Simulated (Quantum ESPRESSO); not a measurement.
# Valence photoemission of Li: which shell makes which peak

Lithium (Li) in the cubic space group Im3̄m, with a = 3.509 Å. A PBE calculation by Quantum ESPRESSO (a plane-wave cutoff of 544 eV and 16 × 16 × 16 k-points). Each shell's density of states is weighted with its atomic cross section and its angular factor (linearly polarised light, analyser at 0°) and broadened (Gaussian of 0.35 eV, Lorentzian of 0.2 eV).

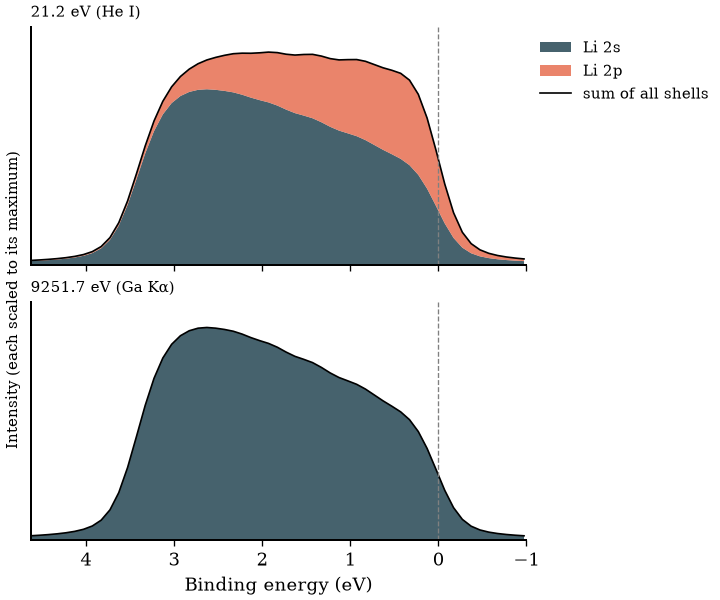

At 21.2 eV the plotted intensity is mostly Li 2s (73 %) with Li 2p (27 %). At 9251.7 eV the plotted intensity is Li 2s alone. The share of Li 2s grows the most on going to the higher photon energy. Between 21.2 and 9251.7 eV the cross section per electron falls by a factor of 6.0 × 10⁹ for Li 2p and of 1.6 × 10⁷ for Li 2s.

Kohn–Sham levels stand in for ionisation energies here, which is an approximation.

Wall times in the study that this comes from, which may hold more runs than are used here (PBE, Li, 1 atom, k-mesh 16×16×16, cutoff 544.2 eV), all on 8 MPI ranks of Arm Neoverse V1, shared host:

| program | run | wall time |
| --- | --- | --- |
| Quantum ESPRESSO's pw.x | SCF | 3 s |
| Quantum ESPRESSO's projwfc.x | projections | 0.9 s |

Each time is that of one step. Some steps read the files of earlier runs, which need not all be listed here.

[This study's Quantum ESPRESSO runs used version 7.5.]
